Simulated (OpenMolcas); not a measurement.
**Run report: Ti²⁺, multiconfigurational calculation**

- system: Ti²⁺, among 6 point charges of −1 e at 2.15 Å, tetragonal octahedron (D4h), axial distortion 0.86, whose field is part of the energies.
- method: state-averaged CASSCF, active space 2 electrons in the shell 3d, basis ANO-RCC-VDZP, DKH2 scalar Hamiltonian, spin-orbit coupling by RASSI with atomic mean-field integrals (OpenMolcas)

**Results in brief**

```tsv
quantity	value
outcome	converged
energy of the lowest spin-free term	−855.19778 hartree
energy of the lowest spin-orbit level	−855.19834 hartree
largest spread among components of a term	0.0 cm⁻¹
hardware	1 CPU thread, shared host
wall time	6.1 s
```

**Remarks**

Without dynamic correlation the splittings between terms come out too large, often by 20 to 50 %. To bear in mind: point charges lack covalency, field too small at true ligand charges.

**Input file**
```
&GATEWAY
Coord
1

Ti 0.0 0.0 0.0
Basis=ANO-RCC-VDZP
Group=XYZ
NoMove
AngMom=0.0 0.0 0.0
AMFI
XField
3 Angstrom 0
2.150000 0.000000 0.000000 -1.000000
0.000000 2.150000 0.000000 -1.000000
0.000000 0.000000 1.849000 -1.000000
&SEWARD
&RASSCF
FileOrb=start.orb
Symmetry=1
Spin=3
nActEl=2 0 0
Inactive=3 6
Ras2=5 0
CIRoot=10 10 1
SDav=10
CIMx=300
Iter=120 100
PrWF=0.3
OrbListing=Nothing
MaxOrb=0
>>> COPY $Project.JobIph JOB001
&RASSCF
FileOrb=start.orb
Symmetry=1
Spin=1
nActEl=2 0 0
Inactive=3 6
Ras2=5 0
CIRoot=15 15 1
SDav=15
CIMx=300
Iter=120 100
PrWF=0.3
OrbListing=Nothing
MaxOrb=0
>>> COPY $Project.JobIph JOB002
&RASSI
NrOfJobIphs=2 10 15
1 2 3 4 5 6 7 8 9 10
1 2 3 4 5 6 7 8 9 10 11 12 13 14 15
IphNames
JOB001
JOB002
EJob
SpinOrbit
DIPRint=1.0
SOCoupling=1000.0
Subsets=2
Property=9
'ANGMOM' 1 'ANGMOM' 2 'ANGMOM' 3 'MLTPL  1' 1 'MLTPL  1' 2 'MLTPL  1' 3
'AMFI' 1 'AMFI' 2 'AMFI' 3
SOProperty=3
'ANGMOM' 1 'ANGMOM' 2 'ANGMOM' 3
```

The file start.orb holds starting orbitals from an earlier step. A driver script formed the levels outside the program, from RASSI's spin-orbit matrix and the active-space energies, averaged over the components of each term or state.

Run as:
```bash
OMP_NUM_THREADS=1 MOLCAS_MEM=1689 MOLCAS_PROJECT=a pymolcas a.inp > a.log  # once for each step of the input, in one work folder
```

**Output (extracts)**
```
--- SEWARD ---
Basis set label: TI.ANO-RCC...5S4P2D1F.

      Electronic valence basis set:
      ------------------
      Associated Effective Charge  22.000000 au
      Associated Actual Charge     22.000000 au
      Nuclear Model: Point charge

      Shell  nPrim  nBasis  Cartesian Spherical Contaminant
         s      21       5        X
         p      15       4        X
         d      10       2                 X
         f       6       1                 X
                  Relativistic Douglas-Kroll-Hess integrals:
                    - DKH order of Hamiltonian: 2
                    - DKH order of Properties : 0
                  Atomic mean-field integrals
--- RASSCF ---
Wave function specifications:
      -----------------------------

      Number of closed shell electrons          18
      Number of electrons in active shells       2
      Max number of holes in RAS1 space          0
      Max nr of electrons in RAS3 space          0
      Number of inactive orbitals                9
      Number of active orbitals                  5
      Number of secondary orbitals              20
      Spin quantum number                      1.0
      State symmetry                             1
Orbital specifications:
      -----------------------

      Symmetry species                           1   2
                                                ag  au
      Frozen orbitals                            0   0
      Inactive orbitals                          3   6
      Active orbitals                            5   0
      RAS1 orbitals                              0   0
      RAS2 orbitals                              5   0
      RAS3 orbitals                              0   0
      Secondary orbitals                         7  13
      Deleted orbitals                           0   0
      Number of basis functions                 15  19
      Number of CSFs                            10
      Number of root(s) required                10
      Iter CI   SX   CI       RASSCF       Energy    max ROT     max BLB   max BLB  Level Ln srch  Step   QN
          iter iter root      energy       change     param      element    value   shift minimum  type update
 Nr of preliminary CI iterations:   1
        1   1    6    0  -855.14671693    0.00E+00   8.53E-02    6  12 2 -6.38E-02*  0.56   0.00    SX    NO
        2   1    6    0  -855.15878046   -1.21E-02* -2.32E-02    5  11 2  3.08E-02*  0.61   0.00    SX    NO
        3   1    6    0  -855.16008000   -1.30E-03*  1.90E-02    5  11 2  6.31E-03*  0.60   0.00    SX    NO
        4   1    6    0  -855.16040754   -3.28E-04*  1.59E-02    6   9 1  3.31E-03*  0.61   0.00    SX    NO
        5   1    6    0  -855.16053896   -1.31E-04*  2.27E-02    6   9 1  2.73E-03*  0.61   2.50    LS   YES
        6   1    6    0  -855.16064742   -1.08E-04* -2.71E-02    6   9 1  1.89E-03*  0.61   1.66    QN   YES
        7   1    6    0  -855.16071879   -7.14E-05* -2.08E-02    5  11 2 -2.13E-03*  0.60   1.80    LS   YES
        8   1    6    0  -855.16073638   -1.76E-05*  6.11E-03    5  11 2 -2.47E-03*  0.60   1.04    QN   YES
        9   1    5    0  -855.16076206   -2.57E-05*  5.51E-03    5  11 2 -1.06E-03*  0.60   1.92    LS   YES
       10   1    5    0  -855.16076965   -7.59E-06* -3.68E-04    6   9 2  2.61E-04*  0.60   1.01    QN   YES
       11   1    5    0  -855.16076980   -1.51E-07* -1.84E-04    6   9 2  9.93E-05   0.60   1.50    LS   YES
       12   1    5    0  -855.16076982   -1.89E-08* -2.75E-04    4  10 2 -3.84E-05   0.60   1.00    QN   YES
       13   1    4    0  -855.16076983   -1.17E-08* -9.70E-05    4   7 2 -1.34E-05   0.60   1.36    QN   YES
       14   1    4    0  -855.16076983   -1.74E-09  -1.88E-05    6   9 2 -8.46E-06   0.60   1.17    QN   YES
      Convergence after 14 iterations
       15   1    4    0  -855.16076983   -1.25E-10  -1.88E-05    6   9 2 -2.52E-06   0.60   1.17    QN   YES
      Natural orbitals and occupation numbers for root  1
      sym 1:  -0.000000   0.085171   0.914829   0.914829   0.085171
      Natural orbitals and occupation numbers for root  2
      sym 1:   0.914829   0.085171  -0.000000   0.085171   0.914829
      Natural orbitals and occupation numbers for root  3
      sym 1:   0.803270  -0.000000   0.196730   0.803270   0.196730
::    RASSCF root number  1 Total energy:   -855.19778265
::    RASSCF root number  2 Total energy:   -855.19778265
::    RASSCF root number  3 Total energy:   -855.19139098
::    RASSCF root number  4 Total energy:   -855.17594832
::    RASSCF root number  5 Total energy:   -855.17594832
::    RASSCF root number  6 Total energy:   -855.16983775
::    RASSCF root number  7 Total energy:   -855.14705956
::    RASSCF root number  8 Total energy:   -855.13303065
::    RASSCF root number  9 Total energy:   -855.10945874
::    RASSCF root number 10 Total energy:   -855.10945874
--- RASSCF ---
Wave function specifications:
      -----------------------------

      Number of closed shell electrons          18
      Number of electrons in active shells       2
      Max number of holes in RAS1 space          0
      Max nr of electrons in RAS3 space          0
      Number of inactive orbitals                9
      Number of active orbitals                  5
      Number of secondary orbitals              20
      Spin quantum number                      0.0
      State symmetry                             1
Orbital specifications:
      -----------------------

      Symmetry species                           1   2
                                                ag  au
      Frozen orbitals                            0   0
      Inactive orbitals                          3   6
      Active orbitals                            5   0
      RAS1 orbitals                              0   0
      RAS2 orbitals                              5   0
      RAS3 orbitals                              0   0
      Secondary orbitals                         7  13
      Deleted orbitals                           0   0
      Number of basis functions                 15  19
      Number of CSFs                            15
      Number of root(s) required                15
      Iter CI   SX   CI       RASSCF       Energy    max ROT     max BLB   max BLB  Level Ln srch  Step   QN
          iter iter root      energy       change     param      element    value   shift minimum  type update
 Nr of preliminary CI iterations:   1
        1   1    5    0  -855.10419751    0.00E+00  -1.26E-02    5  15 1 -6.01E-03*  0.59   0.00    SX    NO
        2   1    6    0  -855.10498511   -7.88E-04*  7.34E-03    4  10 2 -8.23E-03*  0.58   0.00    SX    NO
        3   1    6    0  -855.10514934   -1.64E-04*  6.75E-03    5  11 2 -2.69E-03*  0.58   0.00    SX    NO
        4   1    5    0  -855.10521175   -6.24E-05*  6.06E-03    5  11 2 -1.40E-03*  0.57   0.00    SX    NO
        5   1    5    0  -855.10524855   -3.68E-05*  3.32E-02    6   9 1  1.06E-03*  0.57   2.50    QN   YES
        6   1    5    0  -855.10535268   -1.04E-04* -1.01E-02    5  11 2  1.14E-03*  0.56   1.19    QN   YES
        7   1    5    0  -855.10536754   -1.49E-05* -7.12E-03    4  10 2  1.06E-03*  0.56   1.72    LS   YES
        8   1    5    0  -855.10537072   -3.18E-06*  1.33E-03    4  10 2  9.86E-04*  0.56   1.02    QN   YES
        9   1    5    0  -855.10537464   -3.92E-06*  6.24E-04    4  10 2  3.61E-04*  0.56   1.47    LS   YES
       10   1    5    0  -855.10537509   -4.49E-07* -1.22E-04    4   7 2 -7.43E-05   0.56   1.00    QN   YES
       11   1    4    0  -855.10537511   -2.81E-08*  1.25E-04    6  12 2 -3.68E-05   0.56   1.43    QN   YES
       12   1    4    0  -855.10537512   -8.90E-09  -3.68E-05    6  12 2 -1.67E-05   0.56   1.24    QN   YES
      Convergence after 12 iterations
       13   1    4    0  -855.10537512   -8.20E-10  -3.68E-05    4   7 2  5.83E-06   0.56   1.24    QN   YES
      Natural orbitals and occupation numbers for root  1
      sym 1:   1.511561   0.032091   0.196708   0.196708   0.062933
      Natural orbitals and occupation numbers for root  2
      sym 1:   0.851888   0.148112   0.148112   0.851888  -0.000000
      Natural orbitals and occupation numbers for root  3
      sym 1:   0.851888   0.148112   0.851888   0.148112   0.000000
::    RASSCF root number  1 Total energy:   -855.14919770
::    RASSCF root number  2 Total energy:   -855.14711636
::    RASSCF root number  3 Total energy:   -855.14711636
::    RASSCF root number  4 Total energy:   -855.13349489
::    RASSCF root number  5 Total energy:   -855.13187739
::    RASSCF root number  6 Total energy:   -855.11659234
::    RASSCF root number  7 Total energy:   -855.11298825
::    RASSCF root number  8 Total energy:   -855.11298825
::    RASSCF root number  9 Total energy:   -855.10770277
::    RASSCF root number 10 Total energy:   -855.10214127
::    RASSCF root number 11 Total energy:   -855.08692151
::    RASSCF root number 12 Total energy:   -855.08692151
::    RASSCF root number 13 Total energy:   -855.08064848
::    RASSCF root number 14 Total energy:   -855.07783389
::    RASSCF root number 15 Total energy:   -854.98708589
--- RASSI ---
SPIN-FREE ENERGIES:
  (Shifted by EMIN (a.u.) =       -855.1977826463)

 SF State       Relative EMIN(au)   Rel lowest level(eV)    D:o, cm**(-1)      L_eff

     1             0.0000000000        0.0000000000              0.0000         2.9
     2             0.0000000000        0.0000000000              0.0000         2.9
     3             0.0063916656        0.1739260825           1402.8085         3.0
     4             0.0218343313        0.5941424225           4792.0818         2.9
     5             0.0218343313        0.5941424225           4792.0818         2.9
     6             0.0279449009        0.7604194907           6133.1968         3.0
    11             0.0485849461        1.3220637330          10663.1631         2.8
    12             0.0506662884        1.3786999443          11119.9650         2.4
    13             0.0506662890        1.3786999604          11119.9651         2.4
     7             0.0507230879        1.3802455362          11132.4310         3.0
    14             0.0642877519        1.7493588479          14109.5307         2.5
     8             0.0647519922        1.7619914690          14211.4196         1.0
    15             0.0659052597        1.7933734776          14464.5326         2.8
    16             0.0811903020        2.2093006661          17819.2116         4.0
    17             0.0847943916        2.3073729425          18610.2178         3.7
    18             0.0847943916        2.3073729425          18610.2178         3.7
     9             0.0883239093        2.4034160100          19384.8574         1.2
    10             0.0883239093        2.4034160100          19384.8574         1.2
    19             0.0900798780        2.4511983524          19770.2480         3.7
    20             0.0956413795        2.6025345198          20990.8565         3.6
    21             0.1108611372        3.0166852236          24331.2072         3.8
    22             0.1108611372        3.0166852236          24331.2072         3.8
    23             0.1171341654        3.1873830186          25707.9778         3.3
    24             0.1199487580        3.2639719850          26325.7095         3.4
    25             0.2106967560        5.7333508092          46242.5929         0.9
     Dipole printing threshold changed to   1.00000000E+00
Eigenvalues of complex Hamiltonian:
   -----------------------------------
  (Shifted by EMIN (a.u.) =       -855.1977826463)

 SO State       Relative EMIN(au)   Rel lowest level(eV)    D:o, cm**(-1)     J-value

     1            -0.0005526672        0.0000000000              0.0000         1.9
     2            -0.0005343070        0.0004996045              4.0296         1.9
     3            -0.0000308320        0.0141998576            114.5296         2.1
     4            -0.0000308320        0.0141998576            114.5296         2.1
     5             0.0004580120        0.0275019809            221.8184         1.9
     6             0.0005026220        0.0287158807            231.6092         2.0
     7             0.0063828605        0.1887253217           1522.1724         3.2
     8             0.0063852063        0.1887891545           1522.6872         3.1
     9             0.0063852063        0.1887891545           1522.6872         3.1
    10             0.0217937117        0.6080759470           4904.4633         2.6
    11             0.0218079197        0.6084625645           4907.5815         2.6
    12             0.0218251516        0.6089314682           4911.3635         2.8
    13             0.0218251516        0.6089314682           4911.3635         2.8
    14             0.0218677546        0.6100907554           4920.7138         2.6
    15             0.0219053321        0.6111132913           4928.9611         2.7
    16             0.0279364570        0.7752285607           6252.6400         2.5
    17             0.0279364570        0.7752285607           6252.6400         2.5
    18             0.0279719032        0.7761931019           6260.4196         2.7
    19             0.0485710438        1.3367242723          10781.4084         2.1
    20             0.0504896674        1.3889326799          11202.4976         2.2
    21             0.0504896677        1.3889326893          11202.4976         2.2
    22             0.0507360051        1.3956358706          11256.5624         2.7
    23             0.0509199771        1.4006420031          11296.9396         2.3
    24             0.0509199773        1.4006420098          11296.9397         2.3
    25             0.0642804061        1.7641977983          14229.2149         1.7
    26             0.0647589878        1.7772206689          14334.2514         1.5
    27             0.0647646780        1.7773755069          14335.5002         1.3
    28             0.0647646780        1.7773755069          14335.5002         1.3
    29             0.0658860839        1.8078905172          14581.6204         2.1
    30             0.0811941801        2.2244450346          17941.3592         1.6
    31             0.0847990785        2.3225393185          18732.5429         2.7
    32             0.0847990785        2.3225393185          18732.5429         2.7
    33             0.0879977257        2.4095789415          19434.5648         1.2
    34             0.0880540453        2.4111114772          19446.9256         1.1
    35             0.0883370218        2.4188116589          19509.0317         1.4
    36             0.0883370218        2.4188116589          19509.0317         1.4
    37             0.0886050581        2.4261052986          19567.8589         1.2
    38             0.0886134695        2.4263341840          19569.7050         1.2
    39             0.0901422135        2.4679334288          19905.2255         2.1
    40             0.0956595265        2.6180671624          21116.1357         3.0
    41             0.1108652988        3.0318373074          24453.4170         3.7
Weights of the five most important spin-orbit-free states for each spin-orbit state.

 SO State  Total energy (au)           Spin-free states, spin, and weights
 -------------------------------------------------------------------------------------------------------
    1        -0.000553       1 1.0  0.4994    2 1.0  0.4994    6 1.0  0.0007    4 1.0  0.0002    5 1.0  0.0002
    2        -0.000534       2 1.0  0.4997    1 1.0  0.4997    5 1.0  0.0003    4 1.0  0.0003   14 0.0  0.0001
    3        -0.000031       2 1.0  0.9968    3 1.0  0.0028    6 1.0  0.0003   13 0.0  0.0000   17 0.0  0.0000
    4        -0.000031       1 1.0  0.9968    3 1.0  0.0028    6 1.0  0.0003   12 0.0  0.0000   18 0.0  0.0000
    5         0.000458       1 1.0  0.4960    2 1.0  0.4960    3 1.0  0.0071    5 1.0  0.0004    4 1.0  0.0004
    6         0.000503       1 1.0  0.4997    2 1.0  0.4997    5 1.0  0.0003    4 1.0  0.0003   16 0.0  0.0000
    7         0.006383       3 1.0  0.9900    2 1.0  0.0037    1 1.0  0.0037    5 1.0  0.0012    4 1.0  0.0012
    8         0.006385       3 1.0  0.9958    2 1.0  0.0014    1 1.0  0.0014    5 1.0  0.0007    4 1.0  0.0007
    9         0.006385       3 1.0  0.9958    1 1.0  0.0014    2 1.0  0.0014    4 1.0  0.0007    5 1.0  0.0007
   10         0.021794       5 1.0  0.4993    4 1.0  0.4993    7 1.0  0.0007    2 1.0  0.0003    1 1.0  0.0003
   11         0.021808       5 1.0  0.4988    4 1.0  0.4988    6 1.0  0.0020    2 1.0  0.0002    1 1.0  0.0002
   12         0.021825       5 1.0  0.9966    3 1.0  0.0014    6 1.0  0.0011    7 1.0  0.0004   12 0.0  0.0004
```

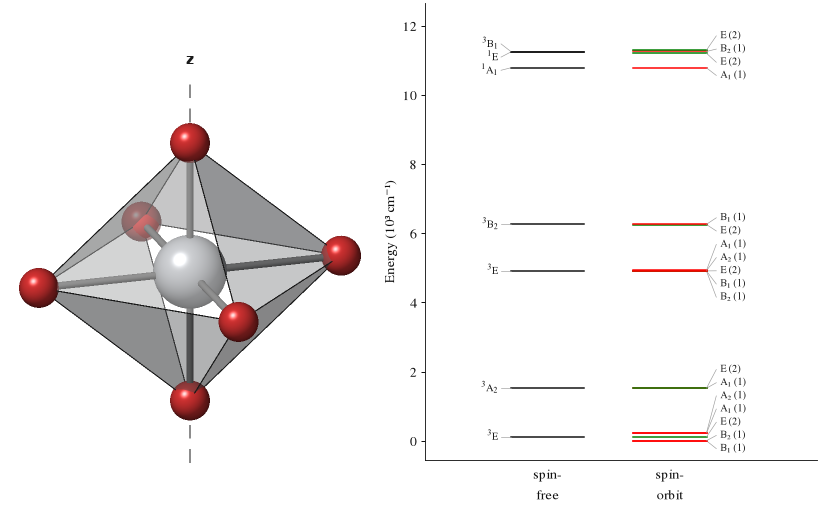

**Figure 1.** Ti²⁺ (3d²) among 6 point charges of −1 e at 2.15 Å, arranged as: tetragonal octahedron (D4h), axial distortion 0.86, with its levels. Labels give the representation in O, Td, D4 or D3 as the site allows (double group for half-integer spin) where it could be assigned and, in brackets, the degeneracy; spin-free states, where drawn, share the zero of the spin-orbit levels. The ground level is B₁, non-degenerate, 100 % from states of spin multiplicity 3. The next level lies at 4.0 cm⁻¹ (B₂). The lowest spin-free state is ³E, from the free-ion F term; of the same spin there follow at 1,400 cm⁻¹ (³A₂), 4,790 cm⁻¹ (³E) and 6,130 cm⁻¹ (³B₂) above it.
